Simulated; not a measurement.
# A failed many-body run on ZnSb (Pbca)

Aim: the G0W0 gap of ZnSb (Pbca). The first input has a fault.

Calculated with an electronic-structure code; G0W0 on r2SCAN, plane waves, PAW.

## Step 1: The starting structure

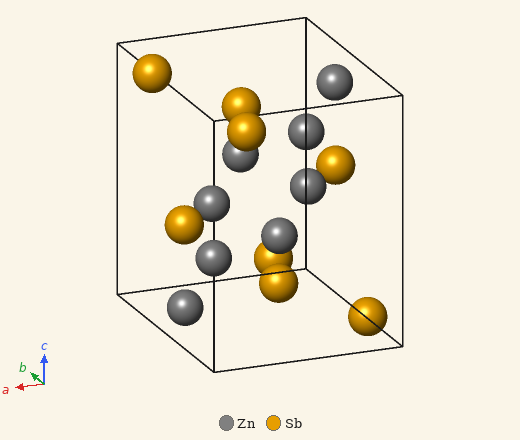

Start, viewed from a free direction; zinc grey, antimony orange.

The cell and positions come from the Crystallography Open Database and are kept as given unless a step says otherwise. Spin-orbit coupling is left out unless a step names it. The default PAW set here is soft_2. Its files were made with PBE.

## Step 2: First try

Contents of input.yaml:

```yaml
crystal:
  lattice:
    - [6.218, 0.0, 0.0]
    - [0.0, 7.741, 0.0]
    - [0.0, 0.0, 8.115]
  atoms:
    - { symbol: Zn, position: [0.4539, 0.1115, 0.8673] }
    - { symbol: Zn, position: [0.0461, 0.8885, 0.3673] }
    - { symbol: Zn, position: [0.9539, 0.3885, 0.1327] }
    - { symbol: Zn, position: [0.5461, 0.6115, 0.6327] }
    - { symbol: Zn, position: [0.5461, 0.8885, 0.1327] }
    - { symbol: Zn, position: [0.9539, 0.1115, 0.6327] }
    - { symbol: Zn, position: [0.0461, 0.6115, 0.8673] }
    - { symbol: Zn, position: [0.4539, 0.3885, 0.3673] }
    - { symbol: Sb, position: [0.142, 0.0841, 0.1083] }
    - { symbol: Sb, position: [0.358, 0.9159, 0.6083] }
    - { symbol: Sb, position: [0.642, 0.4159, 0.8917] }
    - { symbol: Sb, position: [0.858, 0.5841, 0.3917] }
    - { symbol: Sb, position: [0.858, 0.9159, 0.8917] }
    - { symbol: Sb, position: [0.642, 0.0841, 0.3917] }
    - { symbol: Sb, position: [0.358, 0.5841, 0.1083] }
    - { symbol: Sb, position: [0.142, 0.4159, 0.6083] }
kpoints:
  mp_grid: { grid: [2, 2, 2] }
hamiltonian:
  xc: r2scan
scf:
  occupations: { method: fixed }
gw:
  n_empty_bands: 634
  ecut_chi: 10
  qp_bands: [v4, c4]
  qp_kpoints: band_edges
  screening: { model: contour_deformation }
```

The run is started by

```sh
> dft run input.yaml --threads 24 --pin off --max-ram 82944MiB --backend cuda --events-out ev --progress --plain --runs-dir out --devices 1 --max-vram 78GiB
```

Numbers of over 12 decimals in the logs are rounded to 6 here.

The program printed:

```text
GPUs: using 1 of 1 available (devices: 1).
Engine: dft, aarch64-unknown-linux-gnu
Pseudopotentials: kind: paw
Pseudopotential: Zn, paw, valence charge 12, recommended cutoff 500 eV (meta_gga), Zn.paw
Pseudopotential: Sb, paw, valence charge 15, recommended cutoff 500 eV (meta_gga), Sb.paw
Functional definition: r2SCAN
  parameter k0 = 0.174
  parameter k1 = 0.065
  parameter a1 = 4.9479
  exchange = r2scan_x(k0 = k0, k1 = k1, a1 = a1)
  correlation = r2scan_c
[...]
Crystal: 16 atoms, lattice volume = 390.604 Å³
Basis set: ecut = 500 eV, 9939 PW (Γ), exchange–correlation on 192×240×240 points (64 copies of the dense FFT grid, shifted against one another)
Bands: 130, of which v1, the nominal top of the filled ones, is band 108 counted from 1 (107 counted from 0)
Symmetry: 8 space group operations
Space group: Pbca (ITA 61), of the structure as read, at distance tolerance 7.3e-5 Å
k-points: 8
Non-local potential: Zn, projectors of the file, l = 0: 2, l = 1: 2, l = 2: 3, l = 3: 1
Non-local potential: Sb, projectors of the file, l = 0: 2, l = 1: 2, l = 2: 2, l = 3: 2
PAW form: soft (Blöchl's): semilocal exchange-correlation on the pseudo side does not see the compensation charge
PAW frozen core: Zn, regenerated for the run's functional (the file was generated under x = pbe(κ = 0.804, μ = 0.219515), c = pbe(β = 0.066725))
PAW frozen core: Sb, regenerated for the run's functional (the file was generated under x = pbe(κ = 0.804, μ = 0.219515), c = pbe(β = 0.066725))
PAW one-centre angular grid: Zn, 590 points (default); XC on 261 of its mesh's 2673 points in the sphere
PAW one-centre angular grid: Sb, 590 points (default); XC on 160 Gauss nodes
Initial density: superposition of atomic densities (neutral atoms: chi_scale 0, normalization atom), corrected by the library's trained network
Initial wavefunctions: pseudopotential atomic-orbital guess
[...]
Functional: x = r2scan, c = r2scan; τ floored in thin density (d = 2e-4 eV/Å³)
SCF iter   1: F=—  HF=-78598.711226 eV  |F-HF|=—  |Δ(HF+E_count)|=         —  Δρ=1.41e-2  dr2=3.90e-1  dr2_τ=2.14e-2  ethr=1.77e-3  ⟨swp⟩=5.0  Hψ=3576  notcnv=0  defer=149
preconditioner: auto → Resta (q_TF=auto, 2.472 Å⁻¹)  ε∞=5.6  [insulator: Δε(μ)=0.603 eV  Ē_g=10.234 eV  n_scr=100 (ndim 8)  ℏωp=21.9 eV  f_vac=0.007  ε∞_Penn≈5.6]
SCF iter   2: F=—  HF=-78598.722298 eV  |F-HF|=—  |Δ(HF+E_count)|=   1.11e-2  Δρ=2.52e-3  dr2=1.90e-2  dr2_τ=1.61e-3  ethr=1.80e-4  ⟨swp⟩=2.1  Hψ=1746  notcnv=0  defer=150
SCF iter   3: F=—  HF=-78598.711572 eV  |F-HF|=—  |Δ(HF+E_count)|=   1.07e-2  Δρ=3.04e-3  dr2=2.18e-2  dr2_τ=1.40e-4  ethr=8.79e-6  ⟨swp⟩=2.1  Hψ=1466  notcnv=0  defer=152
SCF iter   4: F=—  HF=-78598.710601 eV  |F-HF|=—  |Δ(HF+E_count)|=   9.70e-4  Δρ=8.89e-4  dr2=2.39e-3  dr2_τ=3.84e-5  ethr=8.79e-6  ⟨swp⟩=2.0  Hψ=1396  notcnv=0  defer=152
SCF iter   5: F=—  HF=-78598.710967 eV  |F-HF|=—  |Δ(HF+E_count)|=   3.65e-4  Δρ=1.98e-4  dr2=1.67e-4  dr2_τ=1.46e-6  ethr=1.11e-6  ⟨swp⟩=2.0  Hψ=1475  notcnv=0  defer=152
SCF iter   6: F=—  HF=-78598.711009 eV  |F-HF|=—  |Δ(HF+E_count)|=   4.19e-5  Δρ=6.17e-5  dr2=1.47e-5  dr2_τ=8.56e-8  ethr=7.72e-8  ⟨swp⟩=2.0  Hψ=1451  notcnv=0  defer=134
SCF iter   7: F=—  HF=-78598.711015 eV  |F-HF|=—  |Δ(HF+E_count)|=   5.97e-6  Δρ=1.16e-5  dr2=5.27e-7  dr2_τ=5.60e-9  ethr=6.81e-9  ⟨swp⟩=2.0  Hψ=1451  notcnv=0  defer=133
SCF iter   8: F=-78598.711015 eV  HF=-78598.711015 eV  |F-HF|=4.11e-8  |Δ(HF+E_count)|=   2.92e-7  Δρ=4.13e-6  dr2=4.70e-8  dr2_τ=4.16e-10  ethr=4.63e-11  ⟨swp⟩=12.6  Hψ=5443  notcnv=0
SCF 1 converged in 8 iterations: F = -78598.711015 eV  dr2 = 4.70e-8
[...]
NSCF: frozen V_eff on 8 k-points
[...]
NSCF: frozen V_eff on 8 k-points
G₀W₀ screening: q 1/8
[...]
SCF converged after 8 iterations
[...]
0   112     11.0060   -10.2777    -3.0807   -14.3209  0.7961    11.9743    11.9685  root
     1   105      7.4924   -15.3959     1.9761   -13.8178  0.7858     7.8867     7.8904  root
     1   106      7.4924   -15.3959     1.9761   -13.8178  0.7858     7.8867     7.8904  root
     1   107      8.3473   -15.2695     1.7375   -13.9462  0.7969     8.7590     8.7616  root
     1   108      8.3473   -15.2695     1.7375   -13.9462  0.7969     8.7590     8.7616  root
     1   109      9.7205    -7.7627    -2.8683   -11.0012  0.8020    10.0938    10.0908  root
     1   110      9.7205    -7.7627    -2.8683   -11.0012  0.8020    10.0938    10.0908  root
     1   111      9.7837   -10.1724    -2.7591   -13.6766  0.8045    10.5547    10.5288  root
     1   112      9.7837   -10.1724    -2.7591   -13.6766  0.8045    10.5547    10.5288  root
     2   105      7.5120   -16.5334     2.0410   -14.8502  0.7863     7.8670     7.8698  root
     2   106      7.5120   -16.5334     2.0410   -14.8502  0.7863     7.8670     7.8698  root
     2   107      7.9408   -14.6965     1.8188   -13.3050  0.7927     8.3648     8.3681  root
     2   108      7.9408   -14.6965     1.8188   -13.3050  0.7927     8.3648     8.3681  root
     2   109      9.6257    -9.0484    -2.8482   -12.5426  0.8031    10.2852    10.2718  root
[...]
4   109      9.8030   -10.5738    -2.9457   -14.3085  0.8035    10.6367    10.5920  root ?
     4   110      9.8030   -10.5738    -2.9457   -14.3085  0.8035    10.6367    10.5920  root ?
[...]
7   108      7.9630   -15.4752     1.8945   -13.9955  0.7918     8.3746     8.3778  root
     7   109      9.9277    -9.2051    -2.8634   -12.7112  0.8005    10.5840    10.5703  root
     7   110      9.9277    -9.2051    -2.8634   -12.7112  0.8005    10.5840    10.5703  root
     7   111      9.9277    -9.2051    -2.8634   -12.7112  0.8005    10.5840    10.5703  root
     7   112      9.9277    -9.2051    -2.8634   -12.7112  0.8005    10.5840    10.5703  root
```

Run time: 14 s. Hardware: 1 × NVIDIA GB200 (shared by 2 runs) with 24 threads of Arm Neoverse V2, shared host; peak memory 4.3 GiB.

The column dr2 measures how far the density is from self-consistency, as an energy; F and HF (Harris–Foulkes) agree once it is small.

**Diagnosis.**

The run ended normally, though the input holds a fault or crude settings.

The fault: screening cutoff of 10 eV. Nearly all local fields and short-range correlation are left out.

It printed a gap of 0.63 eV, which is an artefact of the settings.

## Step 3: A better input

G0W0 replaces the xc potential by the self-energy, built once from these orbitals. Only a window of levels is corrected, while the sums run over the empty bands that the input names.

Edit input.yaml of step 2 so:

```diff
@@ -29,4 +29,4 @@
 gw:
-  n_empty_bands: 634
-  ecut_chi: 10
+  n_empty_bands: 412
+  ecut_chi: 60
   qp_bands: [v4, c4]
```

The program printed:

```text
GPUs: using 1 of 1 available (devices: 1).
[...]
Crystal: 16 atoms, lattice volume = 390.604 Å³
Basis set: ecut = 500 eV, 9939 PW (Γ), exchange–correlation on 192×240×240 points (64 copies of the dense FFT grid, shifted against one another)
Bands: 130, of which v1, the nominal top of the filled ones, is band 108 counted from 1 (107 counted from 0)
[... 1 set-up line as in the run before ...]
[...]
k-points: 8
[...]
SCF iter   1: F=—  HF=-78598.711226 eV  |F-HF|=—  |Δ(HF+E_count)|=         —  Δρ=1.41e-2  dr2=3.90e-1  dr2_τ=2.14e-2  ethr=1.77e-3  ⟨swp⟩=5.0  Hψ=3576  notcnv=0  defer=149
[...]
SCF iter   8: F=-78598.711015 eV  HF=-78598.711015 eV  |F-HF|=4.11e-8  |Δ(HF+E_count)|=   2.92e-7  Δρ=4.13e-6  dr2=4.70e-8  dr2_τ=4.16e-10  ethr=4.63e-11  ⟨swp⟩=12.6  Hψ=5443  notcnv=0
SCF 1 converged in 8 iterations: F = -78598.711015 eV  dr2 = 4.70e-8
[...]
NSCF: frozen V_eff on 8 k-points
[...]
G₀W₀ screening: q 1/8
[...]
SCF converged after 8 iterations
[...]
0   112     11.0060   -10.2777    -3.6662   -14.3209  0.7662    11.3858    11.3831  root
     1   105      7.4924   -15.3959     1.5747   -13.8178  0.7539     7.4890     7.4890  root
     1   106      7.4924   -15.3959     1.5747   -13.8178  0.7539     7.4890     7.4890  root
     1   107      8.3473   -15.2695     1.3247   -13.9462  0.7650     8.3488     8.3488  root
     1   108      8.3473   -15.2695     1.3247   -13.9462  0.7650     8.3488     8.3488  root
     1   109      9.7205    -7.7627    -3.2241   -11.0012  0.7768     9.7349     9.7349  root
     1   110      9.7205    -7.7627    -3.2241   -11.0012  0.7768     9.7349     9.7349  root
     1   111      9.7837   -10.1724    -3.2352   -13.6766  0.7758    10.0541    10.0527  root
[...]
7   109      9.9277    -9.2051    -3.3087   -12.7112  0.7719    10.1259    10.1250  root
     7   110      9.9277    -9.2051    -3.3087   -12.7112  0.7719    10.1259    10.1250  root
     7   111      9.9277    -9.2051    -3.3087   -12.7112  0.7719    10.1259    10.1250  root
     7   112      9.9277    -9.2051    -3.3087   -12.7112  0.7719    10.1259    10.1250  root
```

Elapsed: 12 s, on 1 × NVIDIA GB200 (shared by 2 runs) with 24 threads; peak memory 3.7 GiB; 34 s of CPU time.

This step gave:

* bands summed: 520
* RPA ε∞ on this mesh (eigenvalues): 30.88, 33.61, 45.64
* plane waves in the screening matrix: 413
* q-points in the mesh: 8
* G0W0 gap on the mesh: 0.6870 eV
* k of the valence top: -0.5, 0, 0
* k of the conduction bottom: 0, 0, -0.5
* starting gap on the mesh: 0.6316 eV
* Z at the valence top: 0.7696
* Z at the conduction bottom: 0.7768
* least direct G0W0 gap on the computed points: 1.068 eV

The gap on the mesh goes from 0.63 eV to 0.69 eV, a correction of +0.06 eV, though a band edge has moved to another state.

## Step 4: Outcome

```json
{
 "first try": "converged after 14 s",
 "better run": "G0W0 gap on the mesh 0.69 eV (2×2×2 mesh, 412 empty bands, screening to 60 eV)"
}
```

What this shows: The second run differs in: empty bands and screening cutoff (eV). Bands and cutoff are finite, so the gap is not at the basis limit. The miss can reach some tenths of an eV and take either sign; the mesh is an error of its own. The 2×2×2 mesh is coarse for this cell (its supercell is 12 Å along the shortest edge). The RPA ε∞ on it, from the r2SCAN start, is 30.88, 33.61 and 45.64; such meshes misread the long-range screening, most where the gap is narrow. The RPA ε∞ on this mesh reaches over 25; with a narrow direct gap a coarse mesh can overstate it, and the correction is then too small. The many-body steps are scalar-relativistic: spin-orbit coupling is not in them.

[Paths, hosts, dates, memory and timing lines, banners, echoed tables and standing remarks are left out of the program output.]

[Logs are printed without paths, hosts, clocks, repeated set-up lines and the standing remarks that a program may print on its own settings, such as how far it seeks lower states.]

[Runs of the session that timed out or met a known fault of the program may be left out.]

[Cells called generated may have been cut or substituted from an entry of the Crystallography Open Database or the Materials Project.]

[Hosts, paths, dates, database ids (printed as entryN), source tags and the programs' standing remarks are cut or masked in the printed files.]
